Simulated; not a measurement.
# C₃H₄Se: a spread of methods and bases, part 2 of 2

Gaussian basis; the settings change from run to run. The steps go on from the part before.

## Step 7: wPBEh/6-31G

Options: atoms shaken by 0.08 Å, a grid of angular degree 47.

Input file in.yaml:

```yaml
crystal:
  periodic: [false, false, false]
  atoms:
    - {symbol: C, position_ang: [-0.386521, 1.363184, -0.162709]}
    - {symbol: C, position_ang: [-0.104964, 0.000885, -0.322033]}
    - {symbol: C, position_ang: [0.644136, -0.891516, 0.384924]}
    - {symbol: Se, position_ang: [-0.155017, -1.407541, -1.434845]}
    - {symbol: H, position_ang: [-0.936436, 1.740129, -0.979634]}
    - {symbol: H, position_ang: [-0.420495, 2.038440, 0.833763]}
    - {symbol: H, position_ang: [1.764942, -1.230067, 0.539034]}
    - {symbol: H, position_ang: [-0.195215, -1.548189, 1.274582]}
basis:
  gaussian: {orbitals: 6-31G, final_grid: {core_spheres: 20, valence_spheres: 16, degree: 47}}
hamiltonian: {xc: {name: wPBEh}}
output: {forces: true}
```

On the command line:

```bash
$ dft run in.yaml --threads 2 --pin off --events-out ev --progress --plain --max-ram 4352MiB
```

What it wrote (excerpt; [...] marks lines left out):

```text
Functional definition: wPBEh
  name "wPBEh"
  cite "Heyd, Scuseria & Ernzerhof, J. Chem. Phys. 118, 8207 (2003) doi:10.1063/1.1564060"
  cite "Krukau, Vydrov, Izmaylov & Scuseria, J. Chem. Phys. 125, 224106 (2006) doi:10.1063/1.2404663"
  cite "Heyd & Scuseria, J. Chem. Phys. 120, 7274 (2004) doi:10.1063/1.1668634"
  cite "Ernzerhof & Perdew, J. Chem. Phys. 109, 3313 (1998) doi:10.1063/1.476928"
  cite "Perdew, Burke & Ernzerhof, Phys. Rev. Lett. 77, 3865 (1996) doi:10.1103/PhysRevLett.77.3865"
  parent pbe
[...]
759 factors; integrals over basis functions are off by at most 3.6e-4 eV
91 factors; integrals over basis functions are off by at most 3.2e-7 eV
[...]
mean field -68499.36095987 eV, -2517.3050847409 hartree, gradient 2.4e-5 eV, S^2 0.000000; 0 other end points of the search recorded, 0 dependent functions left out
[...]
reference -68499.36098742 eV, -2517.3050857533 hartree; 28, 28 occupied and 36, 36 virtual orbitals, 759 factors
Total energy: -68499.36098742 eV, -2517.3050857533 hartree
Atom 0 at    -0.386521     1.363184    -0.162709 Å, force    -0.362561    -2.194777     1.551593 eV/Å
Atom 1 at    -0.104964     0.000885    -0.322033 Å, force    -0.282511     9.238409     1.702114 eV/Å
Atom 2 at     0.644136    -0.891516     0.384924 Å, force     0.088301    -7.051280     5.370130 eV/Å
Atom 3 at    -0.155017    -1.407541    -1.434845 Å, force    -0.213084    -2.436182    -2.579846 eV/Å
Atom 4 at    -0.936436     1.740129    -0.979634 Å, force    -0.734635     1.031978    -0.831962 eV/Å
Atom 5 at    -0.420495     2.038440     0.833763 Å, force     0.769980    -2.106541    -2.439368 eV/Å
Atom 6 at     1.764942    -1.230067     0.539034 Å, force    -2.411012     1.615633    -0.441675 eV/Å
Atom 7 at    -0.195215    -1.548189     1.274582 Å, force     3.145522     1.902761    -2.330986 eV/Å
Dipole moment:     0.090716     0.039153     0.267069 e Å
```

Wall time 2.8 s (2 threads of Arm Neoverse V1, shared host).

Largest force 9.398 eV/Å, dipole 1.37 D.

## Step 8: CAM-B3LYP/def2-TZVPD

Set apart from the defaults: charge -1, multiplicity 2, atoms shaken by 0.08 Å, D4 dispersion.

Input file in.yaml:

```yaml
crystal:
  periodic: [false, false, false]
  atoms:
    - {symbol: C, position_ang: [-0.546446, 1.195531, -0.395505]}
    - {symbol: C, position_ang: [-0.163137, 0.133511, -0.301843]}
    - {symbol: C, position_ang: [0.503556, -1.068677, 0.565791]}
    - {symbol: Se, position_ang: [-0.136291, -1.509688, -1.324034]}
    - {symbol: H, position_ang: [-0.963253, 1.946383, -1.076130]}
    - {symbol: H, position_ang: [-0.313685, 1.969717, 0.736948]}
    - {symbol: H, position_ang: [1.554441, -1.197815, 0.406422]}
    - {symbol: H, position_ang: [-0.057440, -1.406949, 1.218948]}
basis:
  gaussian: {orbitals: def2-TZVPD}
total_charge: -1
magnetization: {spin_polarized: true, initial_magnetization: 1}
hamiltonian: {xc: {name: CAM-B3LYP}, dispersion: d4}
```

Same command.

What it wrote (excerpt; [...] marks lines left out):

```text
Functional definition: CAM-B3LYP
  name "CAM-B3LYP"
  cite "Yanai, Tew & Handy, Chem. Phys. Lett. 393, 51 (2004) doi:10.1016/j.cplett.2004.06.011"
  cite "Iikura, Tsuneda, Yanai & Hirao, J. Chem. Phys. 115, 3540 (2001) doi:10.1063/1.1383587"
  cite "Becke, Phys. Rev. A 38, 3098 (1988) doi:10.1103/PhysRevA.38.3098"
  cite "Lee, Yang & Parr, Phys. Rev. B 37, 785 (1988) doi:10.1103/PhysRevB.37.785"
  cite "Vosko, Wilk & Nusair, Can. J. Phys. 58, 1200 (1980) doi:10.1139/p80-159"
[...]
  # Exact exchange under (alpha + beta erf(omega r))/r, Becke's under what is left of 1/r.
[...]
1170 factors; their error is unknown
423 factors; integrals over basis functions are off by at most 4.1e-5 eV
[...]
mean field -68522.74666038 eV, -2518.1644933829 hartree, gradient 2.0e-5 eV, S^2 0.757506; 6 other end points of the search recorded, 0 dependent functions left out
reference -68522.74678104 eV, -2518.1644978171 hartree; 29, 28 occupied and 175, 176 virtual orbitals, 1170 factors
Total energy: -68522.91654300 eV, -2518.1707364541 hartree
```

It took 35 s on 2 threads of Arm Neoverse V1, shared host; peak memory 1.1 GiB.

⟨S²⟩ 0.758.

## Step 9: SPW92/x2c-TZVPPall

Set apart from the defaults: multiplicity 3, restricted open-shell orbitals, atoms shaken by 0.03 Å, relativity set to scalar.

Input file in.yaml:

```yaml
crystal:
  periodic: [false, false, false]
  atoms:
    - {symbol: C, position_ang: [-0.462801, 1.368172, -0.220783]}
    - {symbol: C, position_ang: [-0.105216, 0.044773, -0.263089]}
    - {symbol: C, position_ang: [0.482693, -1.105623, 0.416362]}
    - {symbol: Se, position_ang: [-0.223863, -1.443992, -1.406047]}
    - {symbol: H, position_ang: [-0.974710, 1.839146, -1.039196]}
    - {symbol: H, position_ang: [-0.215998, 1.910094, 0.664527]}
    - {symbol: H, position_ang: [1.593548, -1.105311, 0.581843]}
    - {symbol: H, position_ang: [0.017051, -1.513930, 1.228353]}
basis:
  gaussian: {orbitals: x2c-TZVPPall}
magnetization: {spin_polarized: false, initial_magnetization: 2}
hamiltonian: {xc: {name: SPW92}, pseudopotentials: {relativity: scalar}}
output: {forces: true}
```

Same command.

What it wrote (excerpt; [...] marks lines left out):

```text
Functional definition: SPW92
  name "SPW92"
  cite "Dirac, Proc. Camb. Phil. Soc. 26, 376 (1930) doi:10.1017/S0305004100016108"
  cite "Slater, Phys. Rev. 81, 385 (1951) doi:10.1103/PhysRev.81.385"
  cite "Perdew & Wang, Phys. Rev. B 45, 13244 (1992) doi:10.1103/PhysRevB.45.13244"
[...]
1155 factors; their error is unknown
[...]
mean field -69166.67227671 eV, -2541.8283233149 hartree, gradient 5.7e-6 eV, S^2 2.000000; 6 other end points of the search recorded, 0 dependent functions left out
[...]
reference -69166.67230983 eV, -2541.8283245320 hartree; 29, 27 occupied and 168, 170 virtual orbitals, 1155 factors
Total energy: -69166.67230983 eV, -2541.8283245320 hartree
Relativity: scalar
Atom 0 at    -0.462801     1.368172    -0.220783 Å, force     0.531093    -0.526033    -0.381685 eV/Å
Atom 1 at    -0.105216     0.044773    -0.263089 Å, force    -0.746082    -2.104660    -0.221309 eV/Å
Atom 2 at     0.482693    -1.105623     0.416362 Å, force     3.105059     2.593006    -0.271254 eV/Å
Atom 3 at    -0.223863    -1.443992    -1.406047 Å, force    -0.854682     0.462413    -1.399888 eV/Å
Atom 4 at    -0.974710     1.839146    -1.039196 Å, force    -0.368903     0.276541    -0.365150 eV/Å
Atom 5 at    -0.215998     1.910094     0.664527 Å, force     0.341737     0.787013     0.646869 eV/Å
Atom 6 at     1.593548    -1.105311     0.581843 Å, force    -0.189388     0.179811     0.131385 eV/Å
Atom 7 at     0.017051    -1.513930     1.228353 Å, force    -1.818834    -1.668091     1.861032 eV/Å
Dipole moment:    -0.020520     0.036385     0.073269 e Å
```

Wall time 14 s (2 threads of Arm Neoverse V1, shared host); peak memory 0.52 GiB.

Largest force 4.054 eV/Å, dipole 0.41 D.

## Step 10: wB97M-V/STO-3G

Set apart from the defaults: multiplicity 3, atoms shaken by 0.08 Å, a point charge of 1.00 e beside it.

Input file in.yaml:

```yaml
crystal:
  periodic: [false, false, false]
  atoms:
    - {symbol: C, position_ang: [-0.375854, 1.345949, -0.075882]}
    - {symbol: C, position_ang: [-0.013185, 0.117598, -0.257766]}
    - {symbol: C, position_ang: [0.517851, -0.920079, 0.332001]}
    - {symbol: Se, position_ang: [-0.248193, -1.445304, -1.370827]}
    - {symbol: H, position_ang: [-1.006786, 1.835502, -1.142361]}
    - {symbol: H, position_ang: [-0.316766, 1.787008, 0.625929]}
    - {symbol: H, position_ang: [1.632589, -1.156963, 0.463064]}
    - {symbol: H, position_ang: [-0.031381, -1.513457, 1.340884]}
basis:
  gaussian: {orbitals: STO-3G, point_charges: [{charge: 1.00, position_ang: [5.556, 0.559, 0.995]}]}
magnetization: {spin_polarized: true, initial_magnetization: 2}
hamiltonian: {xc: {name: wB97M-V}}
output: {forces: true}
```

Same command.

What it wrote (excerpt; [...] marks lines left out):

```text
Functional definition: wB97M-V
  name "wB97M-V"
  cite "Mardirossian & Head-Gordon, J. Chem. Phys. 144, 214110 (2016) doi:10.1063/1.4952647"
  cite "Becke, J. Chem. Phys. 107, 8554 (1997) doi:10.1063/1.475007"
  cite "Vydrov & Van Voorhis, J. Chem. Phys. 133, 244103 (2010) doi:10.1063/1.3521275"
  # Of w^i u^j: cxij and so on, Table III.
[...]
  gx(w, u) = 1 - cx + cx01*u + cx10*w
  gss(w, u) = css00 + css04*u^4 + css10*w + css20*w^2 + css43*w^4*u^3
  gos(w, u) = cos00 + cos10*w + (cos20 + cos21*u)*w^2 + (cos60 + cos61*u)*w^6
[...]
      + integral(e_c_pw_mod_opposite_spin*gos(b97_w_opposite, b97_u_opposite)) + vv10(b, c)
444 factors; integrals over basis functions are off by at most 3.0e-5 eV
141 factors; integrals over basis functions are off by at most 1.3e-6 eV
[...]
mean field -67752.03928922 eV, -2489.8415198971 hartree, gradient 3.1e-6 eV, S^2 2.007959; 2 other end points of the search recorded, 0 dependent functions left out
[...]
reference -67752.03931423 eV, -2489.8415208163 hartree; 29, 27 occupied and 8, 10 virtual orbitals, 444 factors
Total energy: -67752.03931423 eV, -2489.8415208163 hartree
Atom 0 at    -0.375854     1.345949    -0.075882 Å, force    -8.132758    -0.421095   -23.541061 eV/Å
Atom 1 at    -0.013185     0.117598    -0.257766 Å, force     1.596935    -4.897123    -5.361950 eV/Å
Atom 2 at     0.517851    -0.920079     0.332001 Å, force     3.099900    -9.162308     7.880096 eV/Å
Atom 3 at    -0.248193    -1.445304    -1.370827 Å, force    -0.885703     0.843067    -0.061104 eV/Å
Atom 4 at    -1.006786     1.835502    -1.142361 Å, force     3.022117    -1.259196     4.650819 eV/Å
Atom 5 at    -0.316766     1.787008     0.625929 Å, force     0.754925    12.383405    19.786412 eV/Å
Atom 6 at     1.632589    -1.156963     0.463064 Å, force    -1.123789     0.421038    -0.585955 eV/Å
Atom 7 at    -0.031381    -1.513457     1.340884 Å, force     1.681051     2.078106    -2.766420 eV/Å
Dipole moment:    -0.067644    -0.132077    -0.066782 e Å
```

Wall time 13 s (2 threads of Arm Neoverse V1, shared host); peak memory 0.26 GiB.

Largest force 24.910 eV/Å, dipole 0.78 D, ⟨S²⟩ 2.008.

## Step 11: All runs side by side

```csv
level,charge,multiplicity,geometry,functions,energy (eV),time
revPBE/cc-pVTZ,0,3,relaxed,189,-68517.308,17 s
B3LYP/def2-SVP,0,3,shaken,94,-68510.009,14 s
PBEsol/def2-TZVP,0,1,relaxed,165,-68453.955,4.5 s
HSE06/6-31G*,0,3,shaken,88,-68500.757,12 s
RPA/aug-pcseg-2,1,2,relaxed,289,-68471.173,40 s
wPBEh/6-31G,0,1,shaken,64,-68499.361,2.8 s
CAM-B3LYP/def2-TZVPD,-1,2,shaken,204,-68522.917,35 s
SPW92/x2c-TZVPPall,0,3,shaken,197,-69166.672,14 s
wB97M-V/STO-3G,0,3,"shaken, point charge",37,-67752.039,13 s
```

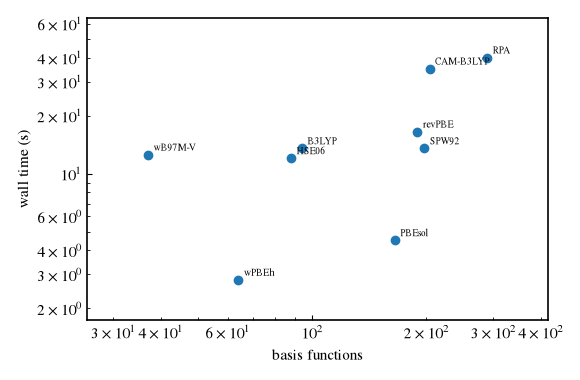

Wall time against the number of basis functions (shared host).

## Step 12: Outcome

The summary covers parts 1 to 2.

```
quantity                  value
    runs                      9
quickest     wPBEh/6-31G, 2.8 s
 slowest  RPA/aug-pcseg-2, 40 s
```

The runs differ in state or geometry as well as level, so their energies can't be set against each other. RPA/aug-pcseg-2 took 14 times as long as wPBEh/6-31G. The jobs differ in tasks and options as well as level. At the PBE0-D4/def2-TZVP geometry and in the same state, runs without warnings or point charges leave forces up to 0.38 eV/Å (PBEsol/def2-TZVP), against 9.4 eV/Å where the atoms were moved.
